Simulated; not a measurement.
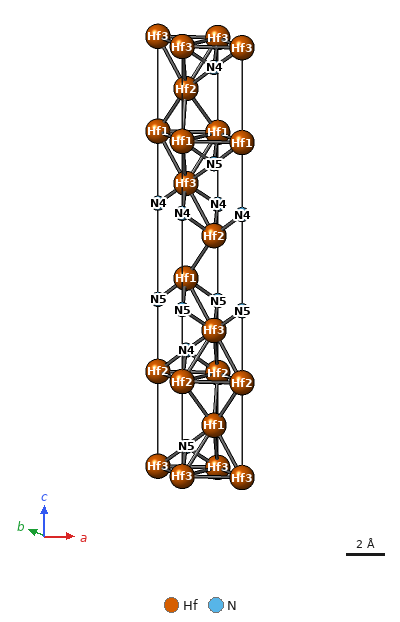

Fig. 1: The input geometry (ball-and-stick view of the cell 3 times as large as that of the calculation, set on its symmetry axes, seen slightly off an axis; atoms are numbered from 1 in the order of the input). An atom can appear more than once, as a periodic image. Near neighbours in the periodic cell (some may lie outside the picture): Hf has 12 Hf at 3.12 to 3.21 Å and 3 N at 2.29 Å; Hf has 12 Hf at 3.20 to 3.21 Å and 6 N at 2.24 Å; N has 6 Hf at 2.24 to 2.29 Å.

# Single-point calculation, with input and output: Hf3N2

Hf3N2 (R-3m, 5 atoms in the cell), computed with DFT PBE, scalar-relativistic, plane waves, PAW, no spin polarisation.

The structure derives from a Materials Project entry. Figures and captions count atoms from 1; the log counts them from 0 in places.

**Input file**
```yaml
crystal:
  lattice:
    - [1.5994260872, 0.923429082, 7.7548432701]
    - [-1.5994260872, 0.923429082, 7.7548432701]
    - [0.0, -1.8468581641, 7.7548432701]
  atoms:
    - { symbol: Hf, position: [0.77941866, 0.77941866, 0.77941866] }
    - { symbol: Hf, position: [0.22058134, 0.22058134, 0.22058134] }
    - { symbol: Hf, position: [0.0, 0.0, 0.0] }
    - { symbol: "N", position: [0.61191553, 0.61191553, 0.61191553] }
    - { symbol: "N", position: [0.38808447, 0.38808447, 0.38808447] }
basis:
  ecutwfc: 420
kpoints:
  mp_grid: { grid: [6, 6, 6] }
hamiltonian:
  xc: pbe
scf:
  occupations: { method: gaussian, width: 0.1 }
output:
  forces: true
  stress: true
  eigenvalues: true
```

Machine: 4 threads of Intel Xeon @ 2.50GHz (Skylake/Cascade Lake), 189 GiB of memory available, shared host.

Run as:
```bash
dft run input.yaml --threads 4 --pin off --max-ram 9216MiB --backend cpu --events-out ev --progress --plain --runs-dir out
```

**Log**
```
basis.fft_grid_basis auto: the FFT boxes are laid along the combinations [[1, 0, -1], [0, 1, -1], [0, 0, 1]] of the cell's own vectors, 3.199, 3.199 and 7.972 Å long. The dense box has 24×24×54 points. Along the cell's own vectors, as sized, it would have 54×54×54, 5.06 times as many. Of the 12 symmetry operations that the crystal satisfies within crystal.symmetry.tolerance (time reversal apart; of a slab, those that keep its plane) the dense box along the cell's own vectors carries 12, and the one as laid loses 8 of those. basis.fft_grid_basis: typed keeps the cell's own vectors: state it where this run's energies or levels are differenced outside the engine with another run's, or held beside a run that keeps those vectors.
Engine: dft, x86_64-unknown-linux-gnu
Pseudopotentials: kind: paw
Pseudopotential: Hf, paw, valence charge 26, recommended cutoff 420 eV (normal), Hf.paw
Pseudopotential: N, paw, valence charge 5, recommended cutoff 420 eV (normal), N.paw
Functional definition: PBE
  parameter kappa = 0.804
  parameter beta = 0.06672455060314922
  exchange = pbe_x(kappa = kappa, mu = beta*pi^2/3)
  correlation = pbe_c(beta = beta)
Crystal: 5 atoms, lattice volume = 68.721 Å³
Basis set: ecut = 420 eV, 1351 PW (Γ), FFT grids on a1−a3, a2−a3, a3, exchange–correlation on 48×48×108 points (8 copies of the dense FFT grid, shifted against one another)
Bands: 53, of which v1, the nominal top of the filled ones, is band 44 counted from 1 (43 counted from 0)
Symmetry: 12 space group operations
Space group: R-3m (ITA 166), of the structure as read, at distance tolerance 4.1e-5 Å
k-points: 32 of 216
Non-local potential: Hf, projectors of the file, l = 0: 3, l = 1: 2, l = 2: 2, l = 3: 3
Non-local potential: N, projectors of the file, l = 0: 2, l = 1: 2, l = 2: 1
PAW form: soft (Blöchl's): semilocal exchange-correlation on the pseudo side does not see the compensation charge
PAW one-centre angular grid: Hf, 590 points (default); XC on 64 Gauss nodes
PAW one-centre angular grid: N, 110 points (default); XC on 64 Gauss nodes
Initial density: superposition of atomic densities (neutral atoms: chi_scale 0, normalization atom), corrected by the library's trained network
Initial wavefunctions: pseudopotential atomic-orbital guess
Functional: x = pbe(κ = 0.804, μ = 0.2195149727645171), c = pbe(β = 0.06672455060314922)
SCF iter   1: F=—  HF=-47939.165292 eV  |F-HF|=—  |Δ(HF+E_count)|=         —  Δρ=8.32e-3  dr2=2.80e-1  ethr=1.77e-3  ⟨swp⟩=4.7  Hψ=5000  notcnv=0  defer=4
preconditioner: auto → Kerker (q_TF=auto, 2.843 Å⁻¹)  [metal: Δε(μ)=0.058 eV  Ē_g=17.906 eV  σ=0.100 eV  W_gap=0.32  n_scr=30 (ndim 8)  ℏωp=40.6 eV  f_vac=0.000  D(μ)=1.80/eV (n_scr^D=4)]
SCF iter   2: F=—  HF=-47939.145994 eV  |F-HF|=—  |Δ(HF+E_count)|=   1.93e-2  Δρ=4.85e-3  dr2=1.20e-1  ethr=3.18e-4  ⟨swp⟩=1.1  Hψ=1954  notcnv=0  defer=16
SCF iter   3: F=—  HF=-47939.135634 eV  |F-HF|=—  |Δ(HF+E_count)|=   1.04e-2  Δρ=2.27e-3  dr2=9.47e-3  ethr=1.37e-4  ⟨swp⟩=2.1  Hψ=2478  notcnv=0  defer=16
SCF iter   4: F=—  HF=-47939.131388 eV  |F-HF|=—  |Δ(HF+E_count)|=   4.25e-3  Δρ=9.64e-4  dr2=9.94e-4  ethr=1.08e-5  ⟨swp⟩=2.0  Hψ=2649  notcnv=0  defer=16
SCF iter   5: F=—  HF=-47939.131225 eV  |F-HF|=—  |Δ(HF+E_count)|=   1.64e-4  Δρ=4.60e-4  dr2=3.26e-4  ethr=1.13e-6  ⟨swp⟩=2.1  Hψ=2869  notcnv=0  defer=16
SCF iter   6: F=—  HF=-47939.131115 eV  |F-HF|=—  |Δ(HF+E_count)|=   1.10e-4  Δρ=1.42e-4  dr2=2.37e-5  ethr=3.70e-7  ⟨swp⟩=2.1  Hψ=2891  notcnv=0  defer=16
SCF iter   7: F=—  HF=-47939.131144 eV  |F-HF|=—  |Δ(HF+E_count)|=   2.93e-5  Δρ=6.62e-5  dr2=3.58e-6  ethr=2.69e-8  ⟨swp⟩=2.3  Hψ=3159  notcnv=0  defer=111
SCF iter   8: F=—  HF=-47939.131143 eV  |F-HF|=—  |Δ(HF+E_count)|=   1.50e-6  Δρ=6.69e-5  dr2=2.45e-6  ethr=4.07e-9  ⟨swp⟩=2.5  Hψ=3097  notcnv=0  defer=111
SCF iter   9: F=—  HF=-47939.131142 eV  |F-HF|=—  |Δ(HF+E_count)|=   6.91e-7  Δρ=1.29e-5  dr2=1.47e-7  ethr=2.79e-9  ⟨swp⟩=2.1  Hψ=2982  notcnv=0  defer=111
SCF iter  10: F=-47939.131142 eV  HF=-47939.131142 eV  |F-HF|=2.01e-8  |Δ(HF+E_count)|=   4.75e-8  Δρ=4.67e-6  dr2=1.93e-8  ethr=1.14e-10  ⟨swp⟩=11.1  Hψ=8564  notcnv=0
SCF 1 converged in 10 iterations: F = -47939.131142 eV  dr2 = 1.93e-8
  greatest PAW one-centre occupation: 0.998 electrons in one spin orbital (limit 2), on the Hf atom at site 1 (counted from 0), in its partial waves of l = 0
```

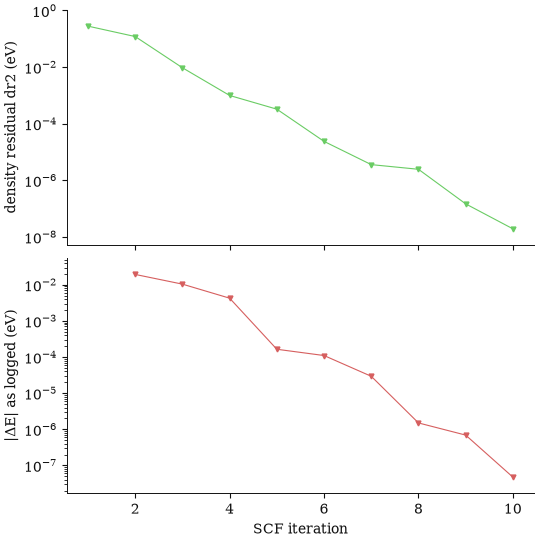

Fig. 2: Convergence of the self-consistent field: density residual dr2 and size of the energy change against the SCF iteration. The residual falls at every step.

```
SCF converged after 10 iterations
Free energy (F): -47939.131142 eV
Harris-Foulkes:  -47939.131142 eV  (|F-HF|=2.01e-8)
Internal energy: -47939.122538 eV  (E = F + TS)
E sigma→0 (E₀):  -47939.126840 eV
Entropy (-TS):   -0.008604 eV (-1.721 meV/atom)
Fermi energy:    22.022679 eV
--- Per-component energies (eV) ---
  E_band       = 378.520542
  E_kinetic    = 1536.373021
  E_local      = -14647.664362  (includes V_loc(G=0)·N_el)
  E_nonlocal   = -3640.911285
  E_hartree    = 6928.485222
  E_xc         = -1023.543019
  E_vxc        = -955.997381  (∫ρ·V_xc dr)
  E_paw        = -21037.733072  (= ΣΔE_a)
  E_vpaw       = 4229.748006  (= ΣTr[D̂ρ^β])
  E_aug_tail   = 0.000188  (compensation charges beyond the density's cutoff)
  E_ewald      = -16054.129230
  E_smearing   = -0.008604  (= −TS)
  E_closure    = -0.000000  (closes the sum)
  Σ components = -47939.131142   (vs F -47939.131142, Δ=0.00e0)
--- Forces (eV/Å), atoms counted from 1 ---
  atom   1  Hf     0.00000000     0.00000000    -0.00659206
  atom   2  Hf    -0.00000000    -0.00000000     0.00659206
  atom   3  Hf    -0.00000000    -0.00000000    -0.00000000
  atom   4  N     -0.00000000     0.00000000    -0.20786034
  atom   5  N      0.00000000    -0.00000000     0.20786034
  max |Σ_I F_I| component: 1.16e-18 eV/Å
--- Stress (GPa, compression-positive) ---
        5.040658       0.000000       0.000000
        0.000000       5.040658       0.000000
        0.000000       0.000000       4.354573
  P = ⅓ Tr σ = 4.8120 GPa (48.120 kbar)
--- Band table (eV; the first three rows and the last of 32) ---
  k-point 0: bands = ["-40.5113", "-39.7188", "-39.6826", "-9.5070", "-9.0021", "-9.0021", "-8.7587", "-8.2186", "-8.1495", "-8.1495", "-8.0826", "-8.0826", "5.3976", "6.8470", "9.5708", "9.5708", "9.5713", "9.6266", "9.6266", "9.6272", "9.6490", "10.3425", "10.3511", "10.3511", "10.3579", "10.3583", "10.3583", "10.3690", "10.3745", "10.3935", "10.3935", "10.4036", "10.4036", "10.4349", "10.4368", "14.1376", "16.6904", "16.6904", "16.8902", "18.5046", "18.5046", "18.9102", "22.2232", "22.5695", "22.8235", "22.8235", "23.8546", "23.8546", "24.1114", "24.1114", "24.7664", "25.7612", "26.2604"]
  k-point 1: bands = ["-40.5012", "-39.7075", "-39.6754", "-9.4603", "-9.2086", "-9.0427", "-8.6846", "-8.3333", "-8.2517", "-8.1917", "-8.1909", "-8.1105", "5.7905", "6.7652", "9.5787", "9.5818", "9.5842", "9.6145", "9.6234", "9.6309", "9.6319", "10.3455", "10.3559", "10.3577", "10.3580", "10.3668", "10.3668", "10.3756", "10.3858", "10.3904", "10.3918", "10.3996", "10.4002", "10.4202", "10.4228", "14.8260", "16.0672", "16.8428", "16.8715", "17.6234", "18.1843", "19.6432", "20.8090", "22.0563", "23.4107", "23.4836", "24.0181", "24.0378", "24.3265", "25.4078", "25.5312", "26.0221", "26.3838"]
  k-point 2: bands = ["-40.4807", "-39.6834", "-39.6624", "-9.5711", "-9.3638", "-9.1227", "-8.6551", "-8.6006", "-8.4664", "-8.2730", "-8.2456", "-8.1676", "6.3405", "6.7815", "9.5905", "9.5952", "9.6021", "9.6025", "9.6249", "9.6251", "9.6446", "10.3448", "10.3616", "10.3652", "10.3723", "10.3761", "10.3794", "10.3835", "10.3855", "10.3906", "10.3956", "10.3959", "10.4049", "10.4107", "10.4135", "14.9338", "15.9154", "16.5190", "16.8627", "17.3169", "18.0020", "19.8184", "20.3320", "21.5897", "22.4176", "24.6429", "24.6962", "25.0865", "25.4649", "26.2034", "26.5511", "26.9667", "27.1193"]
  k-point 31: bands = ["-40.5113", "-39.7194", "-39.6820", "-9.5452", "-9.0021", "-9.0021", "-8.6108", "-8.3307", "-8.1483", "-8.1483", "-8.0837", "-8.0837", "5.4690", "6.7583", "9.5696", "9.5708", "9.5708", "9.6200", "9.6266", "9.6266", "9.6490", "10.3345", "10.3466", "10.3546", "10.3546", "10.3553", "10.3553", "10.3571", "10.3953", "10.3953", "10.4010", "10.4010", "10.4055", "10.4349", "10.4368", "14.4547", "16.1071", "16.7304", "16.7304", "18.4103", "18.4103", "20.3082", "20.9805", "22.5017", "22.5017", "23.4922", "23.4927", "24.7562", "24.7562", "24.9449", "24.9449", "25.6961", "25.6961"]
```

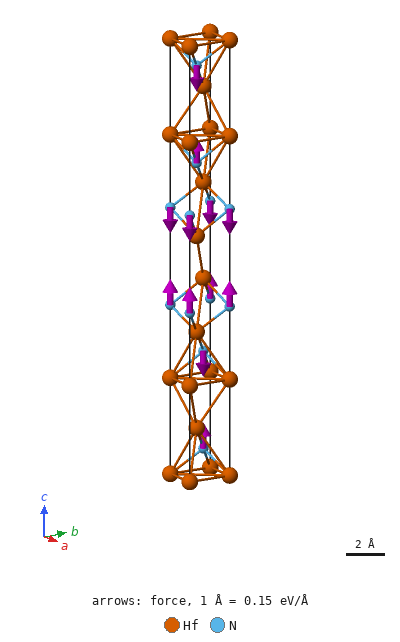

Fig. 3: Forces on the atoms as pink arrows (ball-and-stick view of the cell 3 times as large as that of the calculation, set on its symmetry axes, seen slightly off an axis); the smallest are left out. The largest act on N4, N5 (0.21 eV/Å). Atoms are counted from 1 in the order of the input and aren't labelled in the picture. The geometry is not a stationary point of this energy.

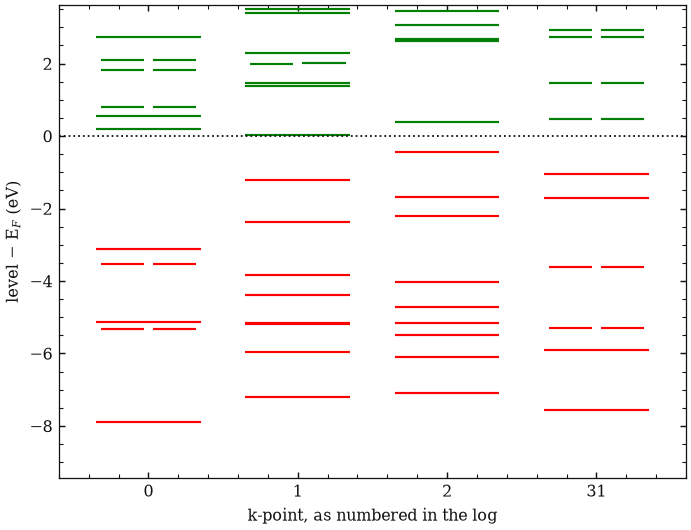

Fig. 4: Kohn–Sham levels near the Fermi level (dotted) at the few k-points that the log prints; levels within 0.02 eV of each other stand side by side. The system is metallic on the full mesh.

**Results in brief**

- outcome: converged
- space group (tolerance 0.01 Å): R-3m (166)
- electrons treated: 88
- free energy: −47939.1311 eV
- Fermi energy: 22.023 eV
- gap on the k-point mesh: none (metallic)
- pressure: 4.81 GPa
- largest force (length of the vector): 0.208 eV/Å
- wall time: 4 s (CPU time 13 s)
- peak memory: 0.47 GiB

**Notes**

Spin–orbit coupling is left out, which matters for Hf.
